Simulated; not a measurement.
# CH6Cl2Si2: a spread of methods and bases

Aim: run CH6Cl2Si2 under a spread of inputs, and see what each costs and gives.

Program: an electronic-structure code, Gaussian basis. Level of theory: the settings change from run to run. These are calculated values, not measurements.

### Step 1. The geometry

The structure was relaxed beforehand with PBE0-D4 in a triple-zeta def2 set.

SMILES `Cl[SiH2]C[SiH2]Cl`, 11 atoms, charge 0, spin multiplicity 1.

Atoms are counted from 1 here; the program's logs count them from 0.

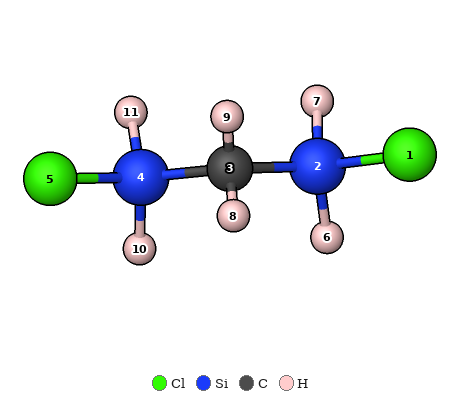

The geometry (chlorine green, silicon blue, carbon dark grey, hydrogen pink); atoms are numbered from 1 in the order of the file.

As a file:

```xyz
11
charge 0, multiplicity 1
Cl   -2.9943   -1.3738    0.4961
Si   -1.3552   -0.6637   -0.5252
C    -0.0996   -0.0051    0.6801
Si    1.4616    0.6562   -0.0871
Cl    2.7260    1.3380    1.3861
H    -1.8261    0.4044   -1.4384
H    -0.7970   -1.7893   -1.3114
H    -0.5656    0.7941    1.2665
H     0.1687   -0.8079    1.3753
H     1.1700    1.7962   -0.9881
H     2.1769   -0.4060   -0.8332
```

### Step 2. RPA/def2-mTZVPP

Options: coordinates scaled by 0.92, high accuracy, the search for lower states set to full.

in.yaml

```yaml
crystal:
  periodic: [false, false, false]
  atoms:
    - {symbol: Cl, position_ang: [-2.754749, -1.263912, 0.456382]}
    - {symbol: Si, position_ang: [-1.246811, -0.610610, -0.483207]}
    - {symbol: C, position_ang: [-0.091620, -0.004701, 0.625731]}
    - {symbol: Si, position_ang: [1.344707, 0.603666, -0.080087]}
    - {symbol: Cl, position_ang: [2.507948, 1.230994, 1.275213]}
    - {symbol: H, position_ang: [-1.680050, 0.372064, -1.323328]}
    - {symbol: H, position_ang: [-0.733251, -1.646202, -1.206491]}
    - {symbol: H, position_ang: [-0.520310, 0.730572, 1.165143]}
    - {symbol: H, position_ang: [0.155249, -0.743310, 1.265266]}
    - {symbol: H, position_ang: [1.076355, 1.652526, -0.909043]}
    - {symbol: H, position_ang: [2.002791, -0.373528, -0.766533]}
basis:
  gaussian: {orbitals: def2-mTZVPP}
hamiltonian: {xc: {name: HF}}
correlation: {method: rpa}
accuracy: high
scf: {lower_state_search: full}
```

Command:

```bash
> dft run in.yaml --threads 2 --pin off --events-out ev --progress --plain --max-ram 32768MiB --backend cpu
```

Log:

```text
Functional definition: HF
  name "HF"
  cite "Fock, Z. Phys. 61, 126 (1930) doi:10.1007/BF01340294"
  parent pbe
  exchange = exact_x
  correlation = 0
3162 factors; integrals over basis functions are off by at most 1.3e-8 eV
mean field evaluation 1: about -41856.9460 eV, gradient 3.1e1 eV
mean field evaluation 2: about -41856.9607 eV, gradient 3.1e1 eV
mean field evaluation 4: about -41859.3588 eV, gradient 2.7e0 eV
mean field evaluation 8: about -41859.3871 eV, gradient 7.9e-5 eV
mean field -41859.38710136 eV, -1538.3041026635 hartree, gradient 3.1e-8 eV, S^2 0.000000; 0 other end points of the search recorded, 0 dependent functions left out
21 core orbitals not correlated: weight in the atoms' cores, before any rotation towards them, 1.000 or more for the frozen orbitals, at most 0.000 for the correlated occupied ones
reference -41859.38710136 eV, -1538.3041026635 hartree; 16, 16 occupied and 120, 120 virtual orbitals, 3162 factors
Total energy: -41881.32592058 eV, -1539.1103393989 hartree
```

It took 19 s on 2 threads, shared host; peak memory 0.89 GiB.

### Step 3. PBE0/def2-TZVPP

This run has unrestricted orbitals, density fitting with cc-pVTZ-jkfit, the search for lower states set to full.

in.yaml

```yaml
crystal:
  periodic: [false, false, false]
  atoms:
    - {symbol: Cl, position_ang: [-2.994292, -1.373818, 0.496067]}
    - {symbol: Si, position_ang: [-1.355229, -0.663707, -0.525225]}
    - {symbol: C, position_ang: [-0.099587, -0.005109, 0.680142]}
    - {symbol: Si, position_ang: [1.461638, 0.656158, -0.087051]}
    - {symbol: Cl, position_ang: [2.726031, 1.338037, 1.386101]}
    - {symbol: H, position_ang: [-1.826141, 0.404417, -1.438400]}
    - {symbol: H, position_ang: [-0.797012, -1.789350, -1.311403]}
    - {symbol: H, position_ang: [-0.565554, 0.794100, 1.266459]}
    - {symbol: H, position_ang: [0.168748, -0.807946, 1.375289]}
    - {symbol: H, position_ang: [1.169951, 1.796224, -0.988091]}
    - {symbol: H, position_ang: [2.176947, -0.406008, -0.833188]}
basis:
  gaussian: {orbitals: def2-TZVPP, fitting: {mean_field: cc-pVTZ-jkfit}}
magnetization: {spin_polarized: true, initial_magnetization: 0}
hamiltonian: {xc: {name: PBE0}}
scf: {lower_state_search: full}
output: {forces: true}
```

Same command.

Log, cut to the lines that bear on the results:

```text
Functional definition: PBE0
  name "PBE0"
  cite "Adamo & Barone, J. Chem. Phys. 110, 6158 (1999) doi:10.1063/1.478522"
  cite "Perdew, Burke & Ernzerhof, Phys. Rev. Lett. 77, 3865 (1996) doi:10.1103/PhysRevLett.77.3865"
  parent pbe
[...]
743 factors; integrals over basis functions are off by at most 1.4e0 eV
[...]
mean field -41924.08254434 eV, -1540.6816163407 hartree, gradient 6.5e-5 eV, S^2 0.000000; 0 other end points of the search recorded, 0 dependent functions left out
[...]
reference -41924.08258090 eV, -1540.6816176843 hartree; 37, 37 occupied and 246, 246 virtual orbitals, 743 factors
Total energy: -41924.08258090 eV, -1540.6816176843 hartree
Atom 0 at    -2.994292    -1.373818     0.496067 Å, force    -0.023195    -0.009955     0.002897 eV/Å
Atom 1 at    -1.355229    -0.663707    -0.525225 Å, force    -0.001418    -0.001017    -0.004910 eV/Å
Atom 2 at    -0.099587    -0.005109     0.680142 Å, force    -0.002339    -0.000769     0.017301 eV/Å
Atom 3 at     1.461638     0.656158    -0.087051 Å, force     0.002877     0.000978    -0.004230 eV/Å
Atom 4 at     2.726031     1.338037     1.386101 Å, force     0.020853     0.010724     0.009736 eV/Å
Atom 5 at    -1.826141     0.404417    -1.438400 Å, force    -0.000420    -0.005466    -0.000027 eV/Å
Atom 6 at    -0.797012    -1.789350    -1.311403 Å, force    -0.005340     0.002674    -0.000364 eV/Å
Atom 7 at    -0.565554     0.794100     1.266459 Å, force     0.011280    -0.020980    -0.009341 eV/Å
Atom 8 at     0.168748    -0.807946     1.375289 Å, force    -0.007842     0.020873    -0.012435 eV/Å
Atom 9 at     1.169951     1.796224    -0.988091 Å, force     0.004338    -0.003008     0.001003 eV/Å
Atom 10 at     2.176947    -0.406008    -0.833188 Å, force     0.001206     0.005946     0.000369 eV/Å
Dipole moment:     0.018532     0.003239    -0.129036 e Å
```

Run time: 14 s. Hardware: 2 threads, shared host; peak memory 0.73 GiB.

Largest force 0.026 eV/Å, dipole 0.63 D, ⟨S²⟩ 0.000.

### Step 4. rPW86-PBE/def2-TZVP

Set apart from the defaults: unrestricted orbitals, atoms shaken by 0.15 Å.

in.yaml

```yaml
crystal:
  periodic: [false, false, false]
  atoms:
    - {symbol: Cl, position_ang: [-3.210693, -1.515195, 0.290426]}
    - {symbol: Si, position_ang: [-1.416963, -0.840033, -0.415802]}
    - {symbol: C, position_ang: [-0.079366, -0.224557, 0.735950]}
    - {symbol: Si, position_ang: [1.173897, 0.908133, -0.140693]}
    - {symbol: Cl, position_ang: [2.987635, 1.478084, 1.384172]}
    - {symbol: H, position_ang: [-1.699200, 0.483184, -1.389598]}
    - {symbol: H, position_ang: [-1.020881, -1.880543, -1.420231]}
    - {symbol: H, position_ang: [-0.701651, 0.661088, 1.299784]}
    - {symbol: H, position_ang: [0.234718, -0.801085, 1.199615]}
    - {symbol: H, position_ang: [0.943483, 2.350226, -0.983717]}
    - {symbol: H, position_ang: [2.360377, -0.124230, -0.867036]}
basis:
  gaussian: {orbitals: def2-TZVP}
magnetization: {spin_polarized: true, initial_magnetization: 0}
hamiltonian: {xc: {name: rPW86-PBE}}
```

Same command.

Log:

```text
Functional definition: rPW86-PBE
  name "rPW86-PBE"
  cite "Murray, Lee & Langreth, J. Chem. Theory Comput. 5, 2754 (2009) doi:10.1021/ct900365q"
  cite "Perdew, Burke & Ernzerhof, Phys. Rev. Lett. 77, 3865 (1996) doi:10.1103/PhysRevLett.77.3865"
  parent pbe
  exchange = rpw86_x
  correlation = pbe_c
1460 factors; their error is unknown
mean field evaluation 1: about -41961.6456 eV, gradient 5.4e1 eV
mean field evaluation 2: about -41933.1105 eV, gradient 7.8e1 eV
mean field evaluation 4: about -41974.5443 eV, gradient 8.2e0 eV
mean field evaluation 8: about -41974.9132 eV, gradient 3.2e-1 eV
mean field evaluation 16: about -41974.8932 eV, gradient 3.3e-4 eV
mean field -41974.89318812 eV, -1542.5488730590 hartree, gradient 1.1e-5 eV, S^2 0.000000; 0 other end points of the search recorded, 0 dependent functions left out
reference -41974.89332122 eV, -1542.5488779502 hartree; 37, 37 occupied and 178, 178 virtual orbitals, 1460 factors
Total energy: -41974.89332122 eV, -1542.5488779502 hartree
```

It took 19 s on 2 threads, shared host; peak memory 0.49 GiB.

⟨S²⟩ 0.000.

### Step 5. r2SCAN/cc-pVDZ

Options: atoms shaken by 0.15 Å, D4 dispersion, the search for lower states set to full.

in.yaml

```yaml
crystal:
  periodic: [false, false, false]
  atoms:
    - {symbol: Cl, position_ang: [-3.017771, -1.527085, 0.451470]}
    - {symbol: Si, position_ang: [-1.123615, -0.814287, -0.607809]}
    - {symbol: C, position_ang: [0.065874, -0.282123, 0.785828]}
    - {symbol: Si, position_ang: [1.412841, 0.323475, -0.008532]}
    - {symbol: Cl, position_ang: [2.888415, 1.363601, 1.315023]}
    - {symbol: H, position_ang: [-1.704445, 0.322038, -1.481075]}
    - {symbol: H, position_ang: [-0.916560, -1.793345, -1.406872]}
    - {symbol: H, position_ang: [-0.630080, 0.808590, 1.461087]}
    - {symbol: H, position_ang: [0.251209, -0.870685, 1.286566]}
    - {symbol: H, position_ang: [1.342237, 1.909138, -1.097016]}
    - {symbol: H, position_ang: [2.060370, -0.437544, -0.815550]}
basis:
  gaussian: {orbitals: cc-pVDZ}
hamiltonian: {xc: {name: r2SCAN}, dispersion: d4}
scf: {lower_state_search: full}
```

Launched as before.

Log:

```text
Functional definition: r2SCAN
  name "r2SCAN"
  cite "Furness, Kaplan, Ning, Perdew & Sun, J. Phys. Chem. Lett. 11, 8208 (2020) doi:10.1021/acs.jpclett.0c02405"
  cite "Furness, Kaplan, Ning, Perdew & Sun, J. Phys. Chem. Lett. 11, 9248 (2020) doi:10.1021/acs.jpclett.0c03077"
  parent r2scan
  parameter k0 = 0.174
  parameter k1 = 0.065
  parameter a1 = 4.9479
  exchange = r2scan_x(k0 = k0, k1 = k1, a1 = a1)
  correlation = r2scan_c
1532 factors; their error is unknown
mean field evaluation 1: about -41919.2665 eV, gradient 5.6e1 eV
mean field evaluation 2: about -41908.3499 eV, gradient 7.7e1 eV
mean field evaluation 4: about -41927.0508 eV, gradient 6.4e0 eV
mean field evaluation 8: about -41927.1927 eV, gradient 3.4e-1 eV
mean field evaluation 16: about -41927.1313 eV, gradient 2.7e-4 eV
mean field -41927.13125134 eV, -1540.7936542566 hartree, gradient 1.0e-5 eV, S^2 0.000000; 0 other end points of the search recorded, 0 dependent functions left out
reference -41927.13126231 eV, -1540.7936546597 hartree; 37, 37 occupied and 79, 79 virtual orbitals, 1532 factors
Total energy: -41927.21951847 eV, -1540.7968980137 hartree
```

Wall time 6.5 s (2 threads, shared host).

[end of part 1 of 2]
